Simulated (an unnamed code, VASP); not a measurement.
**LiVO2 in two plane-wave programs**

Aim: how closely do two programs agree when they are given the same cell, functional and k mesh?

Method: plane waves, with VASP 6.6.1 beside it; single point at LDA, in the unnamed code.

## (1) Set-up

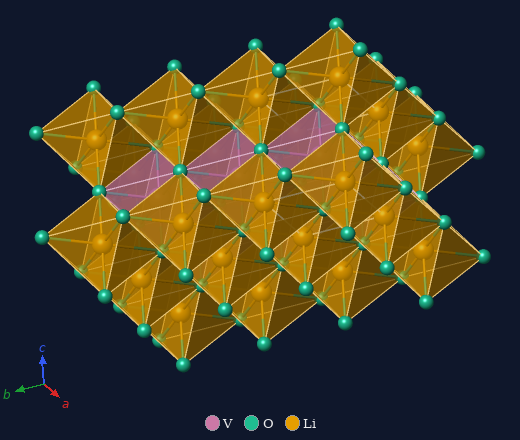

The cell as given, from a free direction (vanadium pink, oxygen teal, lithium orange). 2×3×1 cells are drawn. Some periodic images of atoms are drawn too.

Structure file:

```xyz
4
Lattice="3.0295 0.0000 0.0000 0.0000 3.0295 0.0000 0.0000 0.0000 3.9180" Properties=species:S:1:pos:R:3 pbc="T T T"
V     1.5148    1.5148    1.9590
O     1.5148    1.5148    0.0000
O     0.0000    0.0000    1.9590
Li    0.0000    0.0000    0.0000
```

## (2) VASP: single point, LDA

With cell and atoms fixed, the geometry can't cause a difference; cores, projectors, grids and the points listed under the comparison can.

Lines of VASP's logs that name or quote its potential files are left out.

INCAR reads:

```
SYSTEM = LiVO2
PREC = Accurate
ENCUT = 600
EDIFF = 1E-06
NELM = 150
ISMEAR = 0
SIGMA = 0.05
LREAL = .FALSE.
ALGO = Normal
GGA = CA
NBANDS = 20
ISPIN = 2
MAGMOM = 2 0 0 0
LMAXMIX = 4
LORBIT = 11
LWAVE = .TRUE.
LCHARG = .TRUE.
KPAR = 2
AMIX = 0.2
BMIX = 1E-04
AMIX_MAG = 0.8
BMIX_MAG = 1E-04
```

POSCAR reads:

```
LiVO2
1.0
    3.0295250000      0.0000000000      0.0000000000
    0.0000000000      3.0295250000      0.0000000000
    0.0000000000      0.0000000000      3.9179980000
V O Li
1 2 1
Direct
    0.5000000000      0.5000000000      0.5000000000
    0.5000000000      0.5000000000      0.0000000000
    0.0000000000      0.0000000000      0.5000000000
    0.0000000000      0.0000000000      0.0000000000
```

KPOINTS reads:

```
Automatic mesh
0
Gamma
5 5 4
0 0 0
```

PAW data sets: V_sv, O and Li_sv (LDA family, release 64).

Started as:

```bash
mpirun -np 2 vasp_std
```

Numbers of over 12 decimals in the logs are rounded to 6 here.

The log of the run:

```text
[banner, memory and clock lines left out]
running    2 mpi-ranks, on    1 nodes
 distrk:  each k-point on    1 cores,    2 groups
 distr:  one band on    1 cores,    1 groups

 POSCAR found type information on POSCAR V O Li
 POSCAR found :  3 types and       4 ions
 LDA part: xc-table for (Slater(with rela. corr.)+CA(PZ))
 , standard interpolation
 POSCAR, INCAR and KPOINTS ok, starting setup
 FFT: planning ... GRIDC
 FFT: planning ... GRID_SOFT
 FFT: planning ... GRID
 WAVECAR not read
 entering main loop
       N       E                     dE             d eps       ncg     rms          rms(c)
DAV:   1     0.313052689865E+03    0.31305E+03   -0.17276E+04  1440   0.169E+03
DAV:   2    -0.206640191759E+02   -0.33372E+03   -0.32151E+03  1624   0.459E+02
DAV:   3    -0.384032202969E+02   -0.17739E+02   -0.17528E+02  1628   0.113E+02
DAV:   4    -0.390155828330E+02   -0.61236E+00   -0.60749E+00  2416   0.177E+01
DAV:   5    -0.390203328344E+02   -0.47500E-02   -0.47483E-02  1628   0.177E+00    0.250E+01
DAV:   6    -0.326977020996E+02    0.63226E+01   -0.13608E+01  1748   0.340E+01    0.117E+01
DAV:   7    -0.323195789114E+02    0.37812E+00   -0.40104E+00  1848   0.152E+01    0.694E+00
DAV:   8    -0.322696705552E+02    0.49908E-01   -0.12550E+00  1752   0.103E+01    0.731E+00
DAV:   9    -0.321840281408E+02    0.85642E-01   -0.47911E-01  1608   0.549E+00    0.216E+00
DAV:  10    -0.321840661238E+02   -0.37983E-04   -0.46678E-02  1592   0.179E+00    0.946E-01
DAV:  11    -0.321838698315E+02    0.19629E-03   -0.15813E-02  1692   0.780E-01    0.279E-01
DAV:  12    -0.321839048042E+02   -0.34973E-04   -0.12196E-03  1768   0.280E-01    0.256E-01
DAV:  13    -0.321837397310E+02    0.16507E-03   -0.36452E-04  1712   0.152E-01    0.164E-01
DAV:  14    -0.321836362278E+02    0.10350E-03   -0.38467E-04  1876   0.125E-01    0.777E-02
DAV:  15    -0.321836387154E+02   -0.24876E-05   -0.33924E-05  1576   0.485E-02    0.214E-02
DAV:  16    -0.321836394355E+02   -0.72008E-06   -0.20707E-06  1180   0.112E-02
   1 F= -.32183639E+02 E0= -.32183051E+02  d E =-.117620E-02  mag=     0.8802
 writing wavefunctions
```

OUTCAR, selected parts (step 2):

```text
ion  position               nearest neighbor table
   1  0.500  0.500  0.500-   2 1.96   2 1.96   3 2.14   3 2.14   3 2.14   3 2.14
   2  0.500  0.500  0.000-   1 1.96   1 1.96   4 2.14   4 2.14   4 2.14   4 2.14
   3  0.000  0.000  0.500-   4 1.96   4 1.96   1 2.14   1 2.14   1 2.14   1 2.14
   4  0.000  0.000  0.000-   3 1.96   3 1.96   2 2.14   2 2.14   2 2.14   2 2.14

  LATTYP: Found a simple tetragonal cell.
 ALAT       =     3.0295250000
 C/A-ratio  =     1.2932713874

 Subroutine GETGRP returns: Found 16 space group operations
 (whereof 16 operations were pure point group operations)

The static configuration has the point symmetry D_4h.

 Found     18 irreducible k-points:

   k-points           NKPTS =     18   k-points in BZ     NKDIM =     18   number of bands    NBANDS=     20

   dimension x,y,z NGX =    24 NGY =   24 NGZ =   32
   dimension x,y,z NGXF=    48 NGYF=   48 NGZF=   64

   ENCUT  =  600.0 eV  44.10 Ry    6.64 a.u.   6.05  6.05  7.83*2*pi/ulx,y,z

   NELECT =      28.0000    total number of electrons

 k-points in reciprocal lattice and weights: Automatic mesh
   0.00000000  0.00000000  0.00000000       0.010
   0.20000000  0.00000000  0.00000000       0.040
   0.40000000  0.00000000  0.00000000       0.040
   0.20000000  0.20000000  0.00000000       0.040
   0.40000000  0.20000000  0.00000000       0.080
   0.40000000  0.40000000  0.00000000       0.040
   0.00000000  0.00000000  0.25000000       0.020
   0.20000000  0.00000000  0.25000000       0.080
   0.40000000  0.00000000  0.25000000       0.080
[...]
0.40000000  0.20000000  0.50000000       0.080
   0.40000000  0.40000000  0.50000000       0.040

 average (electrostatic) potential at core
       1 -75.0925       2 -70.0322       3 -70.7052       4 -59.9687

 E-fermi :   6.9153

 spin component 1
 k-point     1 :       0.0000    0.0000    0.0000
  band No.  band energies     occupation
    ...
     13       3.9604      1.00000
     14       4.4186      1.00000
     15       6.3511      1.00000
     16       6.3511      1.00000
     17       6.6285      1.00000
     18       7.2710      0.00000
     19      10.9946      0.00000
     20      17.7754      0.00000

 k-point     2 :       0.2000    0.0000    0.0000
  band No.  band energies     occupation
    ...
     12       3.3616      1.00000
     13       3.8012      1.00000
     14       5.4426      1.00000
     15       6.4027      1.00000
     16       6.5418      1.00000
     17       7.8506      0.00000
     18       7.9329      0.00000
     19      11.8315      0.00000
     20      16.9603      0.00000

 k-point     3 :       0.4000    0.0000    0.0000
  band No.  band energies     occupation
    ...
     12       2.6925      1.00000
     13       3.8618      1.00000
     14       6.4878      1.00000
     15       6.8133      0.99805
     16       6.8347      0.98874
     17       8.4650      0.00000
     18       9.4438      0.00000
     19      13.4505      0.00000
     20      15.2853      0.00000

 k-point     4 :       0.2000    0.2000    0.0000
  band No.  band energies     occupation
    ...
     12       3.2269      1.00000
     13       3.4937      1.00000
     14       5.9845      1.00000
     15       6.1881      1.00000
     16       6.7666      0.99999
     17       7.2132      0.00000
     18       8.7010      0.00000
     19      12.8618      0.00000
     20      17.2357      0.00000

 k-point     5 :       0.4000    0.2000    0.0000
  band No.  band energies     occupation
    ...
     11       2.4414      1.00000
     12       2.7829      1.00000
     13       3.3277      1.00000
     14       5.9893      1.00000
     15       6.5508      1.00000
     16       7.0565      0.00003
     17       8.0670      0.00000
     18       8.8740      0.00000
     19      14.4522      0.00000
     20      16.1673      0.00000

 k-point     6 :       0.4000    0.4000    0.0000
  band No.  band energies     occupation
    ...
     11       2.7413      1.00000
     12       2.8821      1.00000
     13       3.0025      1.00000
     14       5.4153      1.00000
     15       5.7778      1.00000
     16       7.4579      0.00000
     17       7.5701      0.00000
     18       8.1209      0.00000
     19      15.8985      0.00000
     20      16.9771      0.00000

  Total       -5.7909912     -5.7909912     -5.4210516      0.0000000      0.0000000     -0.0000000
  in kB     -258.0181123   -258.0181123   -241.5354240      0.0000000      0.0000000     -0.0000000
  external PRESSURE =    -252.5238828 kB  Pullay stress =       0.0000000 kB

  energy-cutoff  :      600.00
  volume of cell :       35.96
      direct lattice vectors                 reciprocal lattice vectors
     3.029525000  0.000000000  0.000000000     0.330084749  0.000000000  0.000000000
     0.000000000  3.029525000  0.000000000     0.000000000  0.330084749  0.000000000
     0.000000000  0.000000000  3.917998000     0.000000000  0.000000000  0.255232392

 POSITION                                       TOTAL-FORCE (eV/Angst)
 -----------------------------------------------------------------------------------
      1.51476      1.51476      1.95900         0.000000      0.000000      0.000000
      1.51476      1.51476      0.00000         0.000000      0.000000      0.000000
      0.00000      0.00000      1.95900         0.000000      0.000000      0.000000
      0.00000      0.00000      0.00000         0.000000      0.000000      0.000000
 -----------------------------------------------------------------------------------
    total drift:                                0.000000     -0.000000     -0.000000

  FREE ENERGIE OF THE ION-ELECTRON SYSTEM (eV)
  ---------------------------------------------------
  free  energy   TOTEN  =       -32.1836394355 eV

  energy  without entropy=      -32.1824632310  energy(sigma->0) =      -32.18305133

 total charge
# of ion       s       p       d       tot
------------------------------------------
    1        2.207   6.209   2.969  11.385
    2        1.541   3.444   0.000   4.986
    3        1.531   3.454   0.000   4.984
    4        2.022   0.086   0.000   2.108
--------------------------------------------------
tot          7.301  13.193   2.969  23.463

 magnetization (x)
# of ion       s       p       d       tot
------------------------------------------
    1        0.004   0.003   0.795   0.802
    2       -0.001   0.000   0.000  -0.001
    3       -0.000   0.013   0.000   0.013
    4       -0.000   0.000   0.000  -0.000
--------------------------------------------------
tot          0.002   0.017   0.795   0.814

[... 6 further parts left out ...]
```

The run ends at a pressure of -25.25 GPa.

## (3) the unnamed code: single point, LDA

The unnamed code runs on its default PAW (the set named soft_2) files.

The same cell, functional (in two slightly different forms), mesh and smearing now go to the unnamed code, which takes its cutoff from its data sets.

input.yaml reads:

```yaml
crystal:
  lattice:
    - [3.029525, 0.0, 0.0]
    - [0.0, 3.029525, 0.0]
    - [0.0, 0.0, 3.917998]
  atoms:
    - { symbol: V, position: [0.5, 0.5, 0.5], spin: 2.0 }
    - { symbol: O, position: [0.5, 0.5, 0.0] }
    - { symbol: O, position: [0.0, 0.0, 0.5] }
    - { symbol: Li, position: [0.0, 0.0, 0.0] }
hamiltonian:
  xc: lda
  pseudopotentials: { kind: paw }
magnetization:
  spin_polarized: true
kpoints:
  mp_grid: { grid: [5, 5, 4] }
scf:
  occupations: { method: gaussian, width: 0.05 }
  n_extra_bands: 8
output:
  forces: true
  stress: true
  eigenvalues: true
```

Started as:

```bash
dft run input.yaml --threads 2 --pin off --max-ram 4608MiB --backend cpu --events-out ev --progress --plain --runs-dir out
```

The log of the run:

```text
scf.n_extra_bands = 8 over 14 filled bands (N_el = 28.0): the run solves 22 bands
Engine: dft, aarch64-unknown-linux-gnu
Pseudopotentials: kind: paw
Pseudopotential: V, paw, valence charge 13, recommended cutoff 420 eV (normal), V.paw
Pseudopotential: O, paw, valence charge 6, recommended cutoff 420 eV (normal), O.paw
Pseudopotential: Li, paw, valence charge 3, recommended cutoff 420 eV (normal), Li.paw
Functional definition: SPW92
  exchange = slater_x
  correlation = pw_c
Crystal: 4 atoms, lattice volume = 35.959 Å³
Basis set: ecut = 420 eV, 717 PW (Γ)
Bands: 22, of which v1, the nominal top of the filled ones, is band 14 counted from 1 (13 counted from 0)
Symmetry: 16 space group operations
Space group: P4/mmm (ITA 123), of the structure as read, at distance tolerance 3.3e-5 Å
Magnetic group: BNS 123.339 (UNI 999), of the structure as read, at distance tolerance 3.3e-5 Å
k-points: 18 of 100
Non-local potential: V, projectors of the file, l = 0: 3, l = 1: 2, l = 2: 3, l = 3: 1
Non-local potential: O, projectors of the file, l = 0: 2, l = 1: 2, l = 2: 1
Non-local potential: Li, projectors of the file, l = 0: 3, l = 1: 2, l = 2: 1
PAW form: soft (Blöchl's): semilocal exchange-correlation on the pseudo side does not see the compensation charge
PAW frozen core: V, regenerated for the run's functional, and the local potential with it (the file was generated under x = pbe(κ = 0.804, μ = 0.219515), c = pbe(β = 0.066725))
PAW frozen core: O, regenerated for the run's functional, and the local potential with it (the file was generated under x = pbe(κ = 0.804, μ = 0.219515), c = pbe(β = 0.066725))
PAW one-centre angular grid: V, 590 points (default); XC on 64 Gauss nodes
PAW one-centre angular grid: O, 110 points (default); XC on 64 Gauss nodes
PAW one-centre angular grid: Li, 110 points (default); XC on 64 Gauss nodes
Initial density: superposition of atomic densities (chi_scale 0.1, normalization cell, long waves kept (reshape's long-wave potential 0.01 eV rms))
Starting moments: Σ|m| = 2 μB on 1 of 4 sites
Initial wavefunctions: pseudopotential atomic-orbital guess
Functional: x = slater, c = lda
SCF iter   1: F=—  HF=-4176.143994 eV  |F-HF|=—  |Δ(HF+E_count)|=         —  Δρ=4.85e-2 (↑3.69e-2 ↓4.85e-2)  dr2=1.33e0  dr2_m=1.50e-1  M=1.441 μB ∫|m|=1.496 μB  β_m=0.30  ethr=3.10e-3  ⟨swp⟩=4.4  Hψ=2996  notcnv=0  defer=1
Mixer restart at iter 1: flushing history
preconditioner: auto → none  [insulator: Δε(μ)=0.073 eV  Ē_g=13.133 eV  σ=0.050 eV  W_gap=0.59  n_scr=6 (ndim 8)  ℏωp=26.3 eV  f_vac=0.000  D(μ)=2.95/eV (n_scr^D=36)  ε∞_Penn≈5.0]
SCF iter   2: F=—  HF=-4176.278591 eV  |F-HF|=—  |Δ(HF+E_count)|=   1.35e-1  Δρ=2.36e-2 (↑2.36e-2 ↓2.18e-2)  dr2=1.36e-1  dr2_m=9.99e-2  M=1.440 μB ∫|m|=1.470 μB  β_m=0.35  ethr=3.10e-3  ⟨swp⟩=2.4  Hψ=1508  notcnv=0  defer=96
SCF iter   3: F=—  HF=-4176.229104 eV  |F-HF|=—  |Δ(HF+E_count)|=   4.95e-2  Δρ=1.53e-2 (↑1.48e-2 ↓1.53e-2)  dr2=6.35e-2  dr2_m=3.91e-2  M=1.440 μB ∫|m|=1.479 μB  β_m=0.54  ethr=4.84e-4  ⟨swp⟩=2.0  Hψ=1159  notcnv=0  defer=100
SCF iter   4: F=—  HF=-4176.266291 eV  |F-HF|=—  |Δ(HF+E_count)|=   3.72e-2  Δρ=4.75e-3 (↑4.45e-3 ↓4.75e-3)  dr2=2.70e-2  dr2_m=5.04e-4  M=1.440 μB ∫|m|=1.475 μB  β_m=0.45  ethr=2.27e-4  ⟨swp⟩=2.1  Hψ=1488  notcnv=0  defer=100
SCF iter   5: F=—  HF=-4176.262559 eV  |F-HF|=—  |Δ(HF+E_count)|=   3.73e-3  Δρ=2.31e-3 (↑2.31e-3 ↓1.26e-3)  dr2=4.04e-3  dr2_m=2.98e-4  M=1.440 μB ∫|m|=1.484 μB  β_m=0.41  ethr=9.64e-5  ⟨swp⟩=2.2  Hψ=1336  notcnv=0  defer=99
SCF iter   6: F=—  HF=-4176.262810 eV  |F-HF|=—  |Δ(HF+E_count)|=   2.51e-4  Δρ=7.14e-4 (↑7.14e-4 ↓4.50e-4)  dr2=2.78e-4  dr2_m=5.01e-5  M=1.440 μB ∫|m|=1.482 μB  β_m=0.57  ethr=1.44e-5  ⟨swp⟩=1.2  Hψ=807  notcnv=0  defer=99
SCF iter   7: F=—  HF=-4176.263123 eV  |F-HF|=—  |Δ(HF+E_count)|=   3.13e-4  Δρ=2.92e-4 (↑2.92e-4 ↓1.30e-4)  dr2=1.85e-5  dr2_m=1.04e-5  M=1.440 μB ∫|m|=1.482 μB  β_m=0.55  ethr=9.94e-7  ⟨swp⟩=2.1  Hψ=982  notcnv=0  defer=99
SCF iter   8: F=—  HF=-4176.263148 eV  |F-HF|=—  |Δ(HF+E_count)|=   2.46e-5  Δρ=1.48e-4 (↑1.48e-4 ↓4.60e-5)  dr2=2.91e-6  dr2_m=2.44e-6  M=1.440 μB ∫|m|=1.482 μB  β_m=0.77  ethr=6.60e-8  ⟨swp⟩=2.3  Hψ=1130  notcnv=0  defer=99
SCF iter   9: F=—  HF=-4176.263150 eV  |F-HF|=—  |Δ(HF+E_count)|=   2.57e-6  Δρ=2.21e-5 (↑2.21e-5 ↓5.05e-6)  dr2=5.44e-8  dr2_m=5.26e-8  M=1.440 μB ∫|m|=1.482 μB  β_m=0.84  ethr=1.04e-8  ⟨swp⟩=2.1  Hψ=1216  notcnv=0  defer=99
SCF iter  10: F=—  HF=-4176.263150 eV  |F-HF|=—  |Δ(HF+E_count)|=   4.01e-8  Δρ=3.49e-6 (↑3.49e-6 ↓1.44e-6)  dr2=2.67e-9  dr2_m=1.20e-9  M=1.440 μB ∫|m|=1.482 μB  β_m=0.92  ethr=1.94e-10  ⟨swp⟩=1.8  Hψ=1076  notcnv=0  defer=99
SCF iter  11: F=-4176.263150 eV  HF=-4176.263150 eV  |F-HF|=4.12e-9  |Δ(HF+E_count)|=   3.32e-9  Δρ=2.36e-6 (↑2.36e-6 ↓1.32e-6)  dr2=4.48e-9  dr2_m=2.33e-10  M=1.440 μB ∫|m|=1.482 μB  ethr=9.52e-12  ⟨swp⟩=5.3  Hψ=2945  notcnv=0
SCF 1 converged in 11 iterations: F = -4176.263150 eV  dr2 = 4.48e-9
  greatest PAW one-centre occupation: 1.000 electrons in one spin orbital (limit 2), on the Li atom at site 3 (counted from 0), in its partial waves of l = 0
SCF converged after 11 iterations
Magnetization: 1.4399 μB (14.7200 up, 13.2800 down)
Absolute magnetization: 1.4822 μB (∫|ρ↑−ρ↓|, with the PAW one-centre terms)
Spin contamination: 0.0098 ħ² per cell (⟨S²⟩ above its minimum at these occupations)
Per-site moments (μB) at R_I (Å): [(1.081229, 0.8080870875), (-0.018838, 0.8080870875), (0.031292, 0.8080870875), (0.000100236, 0.8080870875)]
Free energy (F): -4176.263150 eV
Harris-Foulkes:  -4176.263150 eV  (|F-HF|=4.12e-9)
Internal energy: -4176.258931 eV  (E = F + TS)
E sigma→0 (E₀):  -4176.261041 eV
Entropy (-TS):   -0.004219 eV (-1.055 meV/atom)
Fermi energy:    10.875874 eV
--- Per-component energies (eV) ---
  E_band       = -286.037490
  E_kinetic    = 702.740468
  E_local      = -1822.047728  (includes V_loc(G=0)·N_el)
  E_nonlocal   = 25.556002
  E_hartree    = 726.776664
  E_xc         = -284.187420
  E_vxc        = -364.208197  (∫ρ·V_xc dr)
  E_paw        = -1373.313903  (= ΣΔE_a)
  E_vpaw       = -281.635306  (= ΣTr[D̂ρ^β])
  E_aug_tail   = 0.005161  (compensation charges beyond the density's cutoff)
  E_ewald      = -2152.328167
  E_core_change = 0.539993  (= ΣΔE_core)
  E_smearing   = -0.004219  (= −TS)
  E_closure    = -0.000000  (closes the sum)
  Σ components = -4176.263150   (vs F -4176.263150, Δ=0.00e0)
--- Forces (eV/Å), atoms counted from 1 ---
  atom   1  V      0.00000000    -0.00000000    -0.00000000
  atom   2  O     -0.00000000    -0.00000000    -0.00000000
  atom   3  O      0.00000000     0.00000000     0.00000000
  atom   4  Li    -0.00000000     0.00000000     0.00000000
  max |Σ_I F_I| component: 1.14e-28 eV/Å
--- Stress (GPa, compression-positive) ---
      -23.233178       0.000000      -0.000000
        0.000000     -23.233178      -0.000000
       -0.000000      -0.000000     -22.960846
  P = ⅓ Tr σ = -23.1424 GPa (-231.424 kbar)
--- Band table (eV; the first three rows and the last of 36) ---
  k-point 0 ↑: bands = [... 10 lower, 7.7060, 7.9394, 7.9394, 8.1970, 10.1642, 10.1642, 10.5559, 11.1171, ... 4 higher]
  k-point 1 ↑: bands = [... 10 lower, 6.5217, 7.2908, 7.2908, 8.2366, 10.5614, 10.9727, 10.9727, 11.7478, ... 4 higher]
  k-point 2 ↑: bands = [... 10 lower, 6.5032, 6.6459, 6.6459, 8.2769, 10.5668, 11.6110, 11.6110, 12.0780, ... 4 higher]
  k-point 17 ↓: bands = [... 10 lower, 5.0269, 5.1311, 6.9512, 12.2464, 12.3377, 12.5541, 12.6505, 14.5000, ... 4 higher]
```

Elapsed: 1.6 s, on 2 threads of Arm Neoverse V1, shared host; peak memory 0.3 GiB.

Reading the cycles: dr2 is the Hartree energy of the density residual (eV), the measure of convergence; HF is the Harris–Foulkes estimate of the energy, which meets the free energy F at convergence.

The run ends at a pressure of -23.14 GPa.

## (4) Side by side

Known differences besides the PAW data sets themselves: the two LDA forms differ slightly; the cutoff is 420 eV in the unnamed code and 600 eV in VASP; the unnamed code makes its cores anew for this functional, VASP keeps those of its LDA data sets; site moments are counted in spheres of each program's own size. Total energies have different zeros and are not compared.

Compared:

```
         quantity  unnamed   VASP  difference
   pressure (GPa)  -23.14  -25.25       +2.11
total moment (μB)    1.44    0.88       +0.56
moment on V1 (μB)    1.08    0.80       +0.28
```

By their total or site moments the two runs ended in different magnetic states; the other differences may follow from that, so they don't measure the programs' precision. The unnamed code's pressure holds a Pulay correction of 0.92 GPa; VASP's holds none.

## (5) What moves the difference

The difference is large enough to ask for its cause, so further runs change the set-up of one program at a time, as the table lists.

```
                                                                                             run  difference in total moment (μB)
                                                                                        as above                             0.56
a start from the moments at which VASP ended, with the unnamed code's search for lower states switched off                          -1.2e-4
                                  cores kept as stored, as VASP does, whose cores stay as stored                             0.56
                                                        unnamed's larger PAW set (cutoff 930 eV)                             0.56
                                                     norm-conserving potentials (cutoff 1143 eV)                             0.56
```

Wall times of the further runs, in the table's order: the unnamed code 1.6 s, the unnamed code 1.9 s, the unnamed code 3.9 s and the unnamed code 4.9 s, on 2 threads of Arm Neoverse V1, shared host.

## (6) Summary of results

```json
{
 "difference in total moment (single point, LDA)": "0.56 μB",
 "difference in pressure (single point, LDA)": "2.1 GPa"
}
```

In words: The difference in pressure is 2.1 GPa (single point, LDA), beyond the 1 GPa picked in this series as the mark of a large difference. The runs ended with unlike moments, so this pair says little about numerical agreement. Also far apart in the single point, LDA pair: the difference in pressure, 2.1 GPa. For single point, LDA: with a start from the moments at which VASP ended, with the unnamed code's search for lower states switched off the difference in total moment shrinks in size, from 0.56 to -1.2e-4 μB. How closely two codes agree says nothing of how well the functional describes the real material.

[Lines on the potential files, build, host, timing and source positions are cut from VASP's logs without a mark.]

[Logs are printed without paths, hosts, clocks, repeated set-up lines and the standing remarks that a program may print on its own settings, such as how far it seeks lower states.]

[Hosts, paths, dates, database ids (printed as entryN), source tags and the programs' standing remarks are cut or masked in the printed files.]
